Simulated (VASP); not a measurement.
# ZrFe2: magnetic orders

Is ZrFe2 a ferromagnet or an antiferromagnet at this level? The start is a cell from a database of measured crystal structures.

Main program and level: VASP 6.6.1; PBEsol, spin-polarised from a ferromagnetic start; plane waves and PAW (Zr_sv, Fe), in the first sound run; inputs show where later runs differ.

**1. The structure**

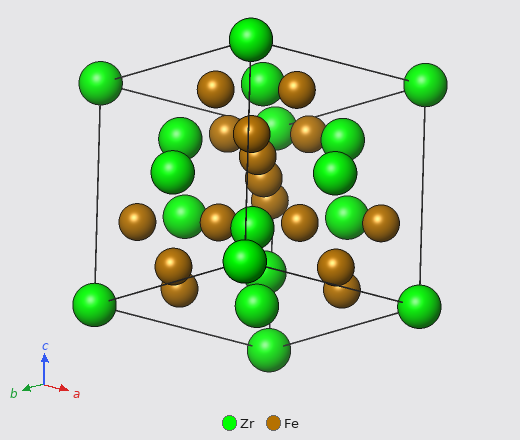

The starting structure, seen from a free direction (zirconium green, iron orange). This picture shows the conventional cell, with its axes. Some periodic images of atoms are drawn too.

Structure file:

```cif
data_structure
_symmetry_space_group_name_H-M 'P 1'
_symmetry_Int_Tables_number 1
_cell_length_a 5.0113
_cell_length_b 5.0113
_cell_length_c 5.0113
_cell_angle_alpha 60.000
_cell_angle_beta 60.000
_cell_angle_gamma 60.000
_cell_volume 88.99
loop_
_atom_site_label
_atom_site_type_symbol
_atom_site_fract_x
_atom_site_fract_y
_atom_site_fract_z
_atom_site_occupancy
Zr1 Zr 0.75000 0.75000 0.75000 1
Zr2 Zr 0.50000 0.50000 0.50000 1
Fe3 Fe 0.12500 0.62500 0.12500 1
Fe4 Fe 0.12500 0.12500 0.62500 1
Fe5 Fe 0.62500 0.12500 0.12500 1
Fe6 Fe 0.12500 0.12500 0.12500 1
```

**2. Relax in the ferromagnetic state**

All later runs share one geometry, relaxed here from a start with parallel moments.

Contents of INCAR:

```
SYSTEM = ZrFe2
PREC = Accurate
ENCUT = 350
EDIFF = 1E-05
NELM = 120
ISMEAR = 1
SIGMA = 0.1
LREAL = .FALSE.
ALGO = Normal
GGA = PS
NBANDS = 44
ISPIN = 2
MAGMOM = 0 0 3 3 3 3
LASPH = .TRUE.
LMAXMIX = 4
LORBIT = 11
LWAVE = .FALSE.
LCHARG = .FALSE.
KPAR = 2
IBRION = 2
NSW = 30
ISIF = 3
EDIFFG = -0.02
POTIM = 0.4
```

Contents of POSCAR:

```
ZrFe2
1.0
    0.0000000000      3.5435000000      3.5435000000
    3.5435000000      0.0000000000      3.5435000000
    3.5435000000      3.5435000000      0.0000000000
Zr Fe
2 4
Direct
    0.7500000000      0.7500000000      0.7500000000
    0.5000000000      0.5000000000      0.5000000000
    0.1250000000      0.6250000000      0.1250000000
    0.1250000000      0.1250000000      0.6250000000
    0.6250000000      0.1250000000      0.1250000000
    0.1250000000      0.1250000000      0.1250000000
```

Contents of KPOINTS:

```
Automatic mesh
0
Gamma
4 4 4
0 0 0
```

Potentials, in the order of the species: Zr_sv and Fe (PBE family, release 64).

Launch:

```sh
$ mpirun -np 2 vasp_std
```

The program printed:

```text
[banner, memory and clock lines left out]
running    2 mpi-ranks, on    1 nodes
 distrk:  each k-point on    1 cores,    2 groups
 distr:  one band on    1 cores,    1 groups

 POSCAR found type information on POSCAR ZrFe
 POSCAR found :  2 types and       6 ions
|                                                                             |
|               ----> ADVICE to this user running VASP <----                  |
|                                                                             |
|     You enforced a specific xc type in the INCAR file but a different       |
|     [... a line on the potential file left out ...]
|     I HOPE YOU KNOW WHAT YOU ARE DOING!                                     |
|                                                                             |

 LDA part: xc-table for (Slater+PW92), standard interpolation
 POSCAR, INCAR and KPOINTS ok, starting setup
 FFT: planning ... GRIDC
 FFT: planning ... GRID_SOFT
 FFT: planning ... GRID
 WAVECAR not read
 entering main loop
       N       E                     dE             d eps       ncg     rms          rms(c)
DAV:   1     0.527593363700E+03    0.52759E+03   -0.19016E+04  1408   0.112E+03
DAV:   2    -0.659538590169E+01   -0.53419E+03   -0.50664E+03  1412   0.356E+02
DAV:   3    -0.558610324557E+02   -0.49266E+02   -0.44294E+02  1772   0.120E+02
DAV:   4    -0.629455736025E+02   -0.70845E+01   -0.70326E+01  2460   0.311E+01
DAV:   5    -0.632017498346E+02   -0.25618E+00   -0.25605E+00  2012   0.611E+00    0.360E+01
DAV:   6    -0.796684635752E+02   -0.16467E+02   -0.81310E+01  1868   0.110E+02    0.481E+01
DAV:   7    -0.557316916046E+02    0.23937E+02   -0.77108E+01  1724   0.685E+01    0.103E+01
DAV:   8    -0.556064445869E+02    0.12525E+00   -0.38316E+00  2064   0.970E+00    0.556E+00
DAV:   9    -0.554698904354E+02    0.13655E+00   -0.37992E-01  1936   0.616E+00    0.247E+00
DAV:  10    -0.554881302726E+02   -0.18240E-01   -0.49405E-02  2104   0.174E+00    0.108E+00
DAV:  11    -0.554892852148E+02   -0.11549E-02   -0.16235E-02  2104   0.113E+00    0.398E-01
DAV:  12    -0.554887373960E+02    0.54782E-03   -0.30937E-03  2144   0.433E-01    0.207E-01
DAV:  13    -0.554887476950E+02   -0.10299E-04   -0.25607E-04  1888   0.120E-01    0.108E-01
DAV:  14    -0.554887855402E+02   -0.37845E-04   -0.11756E-04  1952   0.761E-02    0.432E-02
DAV:  15    -0.554887879705E+02   -0.24303E-05   -0.26500E-05  1140   0.510E-02
   1 F= -.55488788E+02 E0= -.55486865E+02  d E =-.554888E+02  mag=     6.0835
 curvature:   0.00 expect dE= 0.000E+00 dE for cont linesearch  0.000E+00
 trial: gam= 0.00000 g(F)=  0.159E-46 g(S)=  0.809E+00 ort = 0.000E+00 (trialstep = 0.100E+01)
 search vector abs. value=  0.809E+00
 bond charge predicted
       N       E                     dE             d eps       ncg     rms          rms(c)
DAV:   1    -0.647644320539E+02   -0.92756E+01   -0.19721E+02  1576   0.118E+02    0.387E+01
DAV:   2    -0.739826755232E+02   -0.92182E+01   -0.72823E+01  1768   0.104E+02    0.426E+01
DAV:   3    -0.562592183092E+02    0.17723E+02   -0.58225E+01  1924   0.667E+01    0.103E+01
DAV:   4    -0.555039203225E+02    0.75530E+00   -0.44118E+00  2268   0.143E+01    0.520E+00
DAV:   5    -0.555574604254E+02   -0.53540E-01   -0.17695E-01  2240   0.242E+00    0.369E+00
DAV:   6    -0.555968424817E+02   -0.39382E-01   -0.59935E-02  2444   0.159E+00    0.162E+00
DAV:   7    -0.556206932534E+02   -0.23851E-01   -0.47603E-02  2580   0.130E+00    0.508E-01
DAV:   8    -0.556229351502E+02   -0.22419E-02   -0.47466E-03  2372   0.402E-01    0.233E-01
DAV:   9    -0.556235466029E+02   -0.61145E-03   -0.10462E-03  2380   0.174E-01    0.112E-01
DAV:  10    -0.556235655184E+02   -0.18915E-04   -0.62873E-05  1760   0.517E-02    0.475E-02
DAV:  11    -0.556235626973E+02    0.28210E-05   -0.14091E-05   952   0.390E-02
   2 F= -.55623563E+02 E0= -.55622770E+02  d E =-.134775E+00  mag=     4.9349
[...]
3 F= -.55742681E+02 E0= -.55743722E+02  d E =-.253893E+00  mag=     5.3552
 curvature:  -0.29 expect dE=-0.919E-04 dE for cont linesearch -0.919E-04
 ZBRENT: interpolating
 opt :   0.6171  next Energy=   -55.742765 (dE=-0.254E+00)
 bond charge predicted
       N       E                     dE             d eps       ncg     rms          rms(c)
DAV:   1    -0.557441148684E+02   -0.14391E-02   -0.28530E-02  1588   0.150E+00    0.418E-01
DAV:   2    -0.557480923108E+02   -0.39774E-02   -0.15242E-02  1872   0.149E+00    0.743E-01
DAV:   3    -0.557428491517E+02    0.52432E-02   -0.61098E-03  1816   0.104E+00    0.993E-02
DAV:   4    -0.557427851022E+02    0.64050E-04   -0.85470E-04  2036   0.155E-01    0.681E-02
DAV:   5    -0.557427882254E+02   -0.31233E-05   -0.31181E-05  1460   0.304E-02
   4 F= -.55742788E+02 E0= -.55743861E+02  d E =-.254000E+00  mag=     5.3502
 curvature:  -0.26 expect dE=-0.153E-04 dE for cont linesearch -0.153E-04
 trial: gam=-0.00848 g(F)=  0.860E-47 g(S)=  0.591E-04 ort = 0.691E-02 (trialstep = 0.923E+00)
 search vector abs. value=  0.442E-08
 reached required accuracy - stopping structural energy minimisation
```

The job ended after 54 s (2 MPI ranks of AMD EPYC 9R45, shared host; peak memory 0.37 GiB; 1.8 min of CPU time).

The logs omit lines about the potential files and the build; timing stands in the text.

From OUTCAR (step 2):

```text
ion  position               nearest neighbor table
   1  0.750  0.750  0.750-   3 2.94   4 2.94   5 2.94   6 2.94   6 2.94   6 2.94   4 2.94   5 2.94
                             5 2.94   3 2.94   4 2.94   3 2.94   2 3.07   2 3.07   2 3.07   2 3.07
   2  0.500  0.500  0.500-   6 2.94   6 2.94   6 2.94   3 2.94   4 2.94   5 2.94   3 2.94   5 2.94
                             3 2.94   4 2.94   5 2.94   4 2.94   1 3.07   1 3.07   1 3.07   1 3.07
   3  0.125  0.625  0.125-   6 2.51   4 2.51   4 2.51   5 2.51   6 2.51   5 2.51   1 2.94   2 2.94
                             2 2.94   1 2.94   2 2.94   1 2.94
   4  0.125  0.125  0.625-   6 2.51   3 2.51   5 2.51   6 2.51   3 2.51   5 2.51   1 2.94   2 2.94
                             2 2.94   1 2.94   2 2.94   1 2.94
   5  0.625  0.125  0.125-   6 2.51   4 2.51   3 2.51   3 2.51   4 2.51   6 2.51   1 2.94   2 2.94
                             1 2.94   2 2.94   1 2.94   2 2.94
   6  0.125  0.125  0.125-   3 2.51   4 2.51   5 2.51   4 2.51   3 2.51   5 2.51   2 2.94   1 2.94
                             2 2.94   1 2.94   2 2.94   1 2.94

  LATTYP: Found a face centered cubic cell.
 ALAT       =     7.0870000000

 Subroutine GETGRP returns: Found 48 space group operations
 (whereof 24 operations were pure point group operations)

The static configuration has the point symmetry T_d .
 The point group associated with its full space group is O_h .

 Found      8 irreducible k-points:

   k-points           NKPTS =      8   k-points in BZ     NKDIM =      8   number of bands    NBANDS=     44

   dimension x,y,z NGX =    32 NGY =   32 NGZ =   32
   dimension x,y,z NGXF=    64 NGYF=   64 NGZF=   64

   ENCUT  =  350.0 eV  25.72 Ry    5.07 a.u.   7.64  7.64  7.64*2*pi/ulx,y,z

   NELECT =      56.0000    total number of electrons

 k-points in reciprocal lattice and weights: Automatic mesh
   0.00000000  0.00000000  0.00000000       0.016
   0.25000000  0.00000000  0.00000000       0.125
   0.50000000  0.00000000  0.00000000       0.062
   0.25000000  0.25000000  0.00000000       0.094
   0.50000000  0.25000000  0.00000000       0.375
  -0.25000000  0.25000000  0.00000000       0.188
   0.50000000  0.50000000  0.00000000       0.047
  -0.25000000  0.50000000  0.25000000       0.094

 average (electrostatic) potential at core
       1 -74.5901       2 -74.5901       3 -40.6191       4 -40.6191       5 -40.6191
       6 -40.6191

 E-fermi :   8.3708

 spin component 1
 k-point     1 :       0.0000    0.0000    0.0000
  band No.  band energies     occupation
    ...
     27       7.3038      1.00000
     28       7.3039      1.00000
     29       8.0325      1.00001
     30       8.0325      1.00001
     31       8.0325      1.00001
     32       8.8175     -0.00000
     33       8.8175     -0.00000
     34       8.8175     -0.00000
     35       9.6308     -0.00000
     36       9.8709     -0.00000
    ...

 k-point     2 :       0.2500    0.0000    0.0000
  band No.  band energies     occupation
    ...
     25       7.2732      1.00000
     26       7.2890      1.00000
     27       7.2890      1.00000
     28       7.5533      1.00000
     29       7.5533      1.00000
     30       8.3910      0.33299
     31       8.4625     -0.01414
     32       8.4625     -0.01414
     33       8.8174     -0.00000
     34       9.0885     -0.00000
    ...

 k-point     3 :       0.5000    0.0000    0.0000
  band No.  band energies     occupation
    ...
     25       7.2428      1.00000
     26       7.2960      1.00000
     27       7.2960      1.00000
     28       7.5358      1.00000
     29       7.5358      1.00000
     30       8.7191     -0.00000
     31       8.7191     -0.00000
     32       8.8171     -0.00000
     33       9.3865     -0.00000
     34       9.6429     -0.00000
    ...

 k-point     4 :       0.2500    0.2500    0.0000
  band No.  band energies     occupation
    ...
     28       7.7479      1.00000
     29       7.7600      1.00000
     30       7.8192      1.00000
     31       7.8192      1.00000
     32       8.3603      0.58873
     33       9.1638     -0.00000
     34       9.2464     -0.00000
     35       9.2464     -0.00000
     36      10.0777     -0.00000
     37      10.0777     -0.00000
    ...

 k-point     5 :       0.5000    0.2500    0.0000
  band No.  band energies     occupation
    ...
     27       7.1939      1.00000
     28       7.4493      1.00000
     29       7.4858      1.00000
     30       8.0455      1.00002
     31       8.2336      1.03274
     32       8.8645     -0.00000
     33       9.1921     -0.00000
     34       9.5825     -0.00000
     35       9.8353     -0.00000
     36      10.0885     -0.00000
    ...

 k-point     6 :      -0.2500    0.2500    0.0000
  band No.  band energies     occupation
    ...
     27       7.0923      1.00000
     28       7.5531      1.00000
     29       7.6338      1.00000
     30       7.9773      1.00000
     31       8.1529      1.00429
     32       9.0886     -0.00000
     33       9.3265     -0.00000
     34       9.5317     -0.00000
     35       9.5793     -0.00000
     36       9.5936     -0.00000
    ...

  Total       -0.0553559     -0.0553559     -0.0553559     -0.0000000     -0.0000000     -0.0000000
  in kB       -1.0776125     -1.0776125     -1.0776125     -0.0000000     -0.0000000     -0.0000000
  external PRESSURE =      -1.0776125 kB  Pullay stress =       0.0000000 kB

  energy-cutoff  :      350.00
  volume of cell :       82.30
      direct lattice vectors                 reciprocal lattice vectors
    -0.000000000  3.452449145  3.452449145    -0.144824726  0.144824726  0.144824726
     3.452449145 -0.000000000  3.452449145     0.144824726 -0.144824726  0.144824726
     3.452449145  3.452449145 -0.000000000     0.144824726  0.144824726 -0.144824726

 POSITION                                       TOTAL-FORCE (eV/Angst)
 -----------------------------------------------------------------------------------
      5.17867      5.17867      5.17867        -0.000000     -0.000000      0.000000
      3.45245      3.45245      3.45245         0.000000     -0.000000     -0.000000
      2.58934      0.86311      2.58934        -0.000000      0.000000     -0.000000
      2.58934      2.58934      0.86311        -0.000000      0.000000     -0.000000
      0.86311      2.58934      2.58934        -0.000000      0.000000     -0.000000
      0.86311      0.86311      0.86311        -0.000000      0.000000     -0.000000
 -----------------------------------------------------------------------------------
    total drift:                                0.000000     -0.000000      0.000000

  FREE ENERGIE OF THE ION-ELECTRON SYSTEM (eV)
  ---------------------------------------------------
  free  energy   TOTEN  =       -55.7427882254 eV

  energy  without entropy=      -55.7460062422  energy(sigma->0) =      -55.74386090

 reached required accuracy - stopping structural energy minimisation

 total charge
# of ion       s       p       d       tot
------------------------------------------
    1        2.235   6.004   1.668   9.906
    2        2.235   6.004   1.668   9.906
    3        0.541   0.574   6.260   7.376
    4        0.541   0.574   6.260   7.376
    5        0.541   0.574   6.260   7.376
    6        0.541   0.574   6.260   7.376
--------------------------------------------------
tot          6.634  14.305  28.377  49.315

 magnetization (x)
# of ion       s       p       d       tot
------------------------------------------
    1       -0.015  -0.032  -0.325  -0.372
    2       -0.015  -0.032  -0.325  -0.372
    3       -0.002  -0.037   1.657   1.618
    4       -0.002  -0.037   1.657   1.618
    5       -0.002  -0.037   1.657   1.618
    6       -0.002  -0.037   1.657   1.618
--------------------------------------------------
tot         -0.038  -0.212   5.977   5.727

[... 6 further parts left out ...]
```

The magnetic state follows from one typed start and may not be the lowest. The k-mesh is coarse for a metal. The PAW data sets were made with PBE, which is usual practice but a small mismatch for other functionals. The run keeps the 48 symmetry operations of its start, so it cannot find a distortion of lower symmetry.

The steps of the relaxation:

| step | energy less that of the first step (eV) | largest force (eV/Å) | pressure (GPa) | volume (Å³) |
| --- | --- | --- | --- | --- |
| 1 | 0.0000 | 0.0000 | -11.65 | 88.99 |
| 2 | -0.1348 | 0.0000 | 9.81 | 78.33 |
| 3 | -0.2539 | 0.0000 | -0.25 | 82.43 |
| 4 | -0.2540 | 0.0000 | -0.11 | 82.30 |

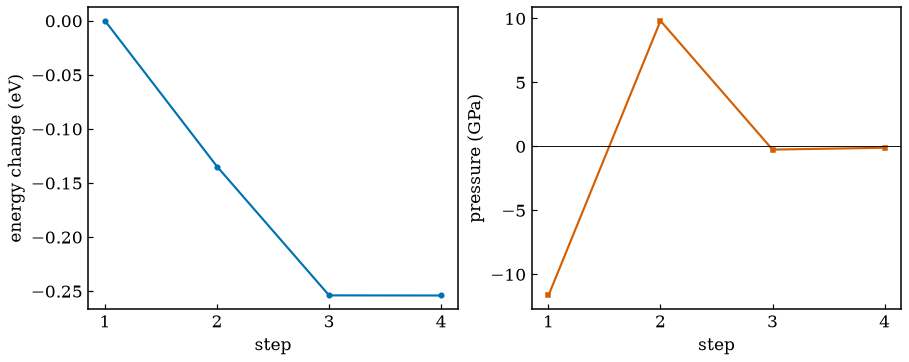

Energy and pressure along the relaxation.

| conventional cell, symmetrised | before | after | change |
| --- | --- | --- | --- |
| a (Å) | 7.087 | 6.905 | -2.6 % |
| b (Å) | 7.087 | 6.905 | -2.6 % |
| c (Å) | 7.087 | 6.905 | -2.6 % |
| volume (Å³/atom) | 14.83 | 13.72 | -7.5 % |

Final coordinates:

```xyz
6
Lattice="0.0000 3.4524 3.4524 3.4524 0.0000 3.4524 3.4524 3.4524 0.0000" Properties=species:S:1:pos:R:3 pbc="T T T"
Zr    5.1787    5.1787    5.1787
Zr    3.4524    3.4524    3.4524
Fe    2.5893    0.8631    2.5893
Fe    2.5893    2.5893    0.8631
Fe    0.8631    2.5893    2.5893
Fe    0.8631    0.8631    0.8631
```

Numbers from this step:

| Quantity | Value |
| --- | --- |
| electronic cycles | 41 |
| electrons | 56 |
| free energy (TOTEN) | -55.7428 eV |
| energy at zero smearing | -55.7439 eV |
| Fermi energy | 8.371 eV |
| moment of the cell, from the last line of the log | 5.35 μB |
| metallic | yes |

Spin moment in the PAW sphere by atom:

| atom | spin moment in the PAW sphere (μB) |
| --- | --- |
| Zr1 | -0.37 |
| Zr2 | -0.37 |
| Fe3 | 1.62 |
| Fe4 | 1.62 |
| Fe5 | 1.62 |
| Fe6 | 1.62 |

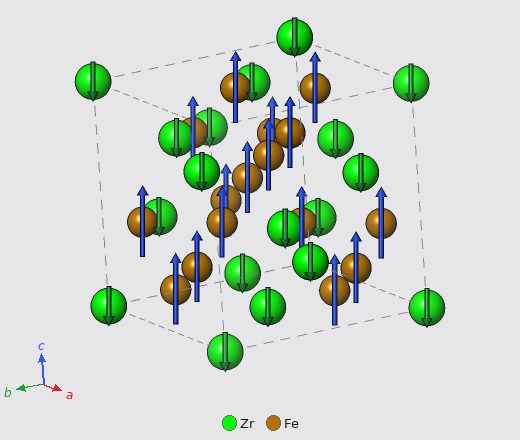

Spin moment in the PAW sphere as arrows, the longest 1.62 μB. Up and down stand for the sign. Arrows give size and sign along the axis of quantisation, drawn up and down the page. Each arrow also spans its atom, so small moments look longer than they are. The two directions have two colours. Some periodic images of atoms are drawn too.

The run ended after 4 ionic steps, 0.254 eV below its first step, once forces and stress met EDIFFG = -0.02.

[end of part 1 of 3]

[Lines on the potential files, build, host, timing and source positions are cut from VASP's logs without a mark.]

[Logs are printed without paths, hosts, clocks, repeated set-up lines and the standing remarks that a program may print on its own settings, such as how far it seeks lower states.]

[Hosts, paths, dates, database ids (printed as entryN), source tags and the programs' standing remarks are cut or masked in the printed files.]

[Runs that stopped without an error message from VASP are left out.]

[In band tables of VASP the shares of atoms and orbitals are scaled to a sum of 1 inside the atoms' spheres.]
